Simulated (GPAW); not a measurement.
Two runs for the O K edge of atom 3 in AlHO2 (delta-AlOOH, Pmn2_1). Run A: GPAW, LDA, full core hole (charged cell), 32-atom cell with 6.3 Å between holes, 3×3×3 k points, dipole transitions, Gaussian full width 0.9 eV up to 4 eV, rising linearly to 3.5 eV at 25 eV. Run B differs in one choice.

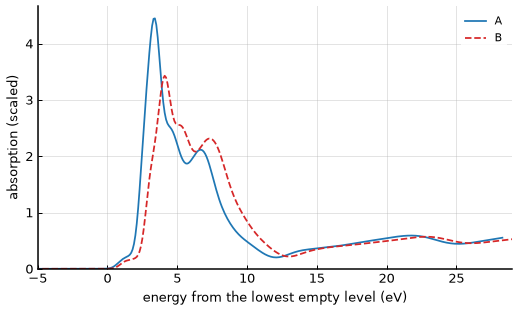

Energy from the lowest empty level; intensity scaled to a mean of 1 over the first 20 eV.

Q: What was changed?
a) the k mesh of the field
b) the plane-wave cutoff
c) the k mesh of the spectrum
d) the volume of the cell

(b): run B changes the cutoff (eV) to 300. The scaled spectrum changes by 42 % r.m.s. A shift of +0.8 eV leaves 17 %. The highest intensity below 16 eV goes from 3.4 eV (4.45) to 4.1 eV (3.43). Other settings could leave a like mark; this is the one that was changed.

Wall times of the underlying runs (GPAW, LDA, AlHO2), all on 4 MPI ranks of Arm Neoverse V2, shared host:

| run | atoms | k-mesh | cutoff | spectrum's k-mesh | empty bands | core hole | wall time |
| --- | --- | --- | --- | --- | --- | --- | --- |
| SCF | 8 | 9×6×5 | 500 eV | – | – | – | 12 s |
| core-level spectrum | 32 | 3×3×3 | 500 eV | 3×3×3 | 137 | FCH | 3.7 min |
| core-level spectrum | 32 | 3×3×3 | 300 eV | 3×3×3 | 137 | FCH | 1.9 min |

[Hosts, paths, dates, database ids (printed as entryN), source tags and the programs' standing remarks are cut or masked in the printed files.]

[Lists of maxima count a maximum above −3 eV only where it reaches 4 % of the highest in the window and stands out from its surroundings by 2 % of it (1.5 % where it reaches 55 %); shoulders and weaker maxima are passed over, and of the rest the first, up to two pre-edge ones and the few strongest are named.]
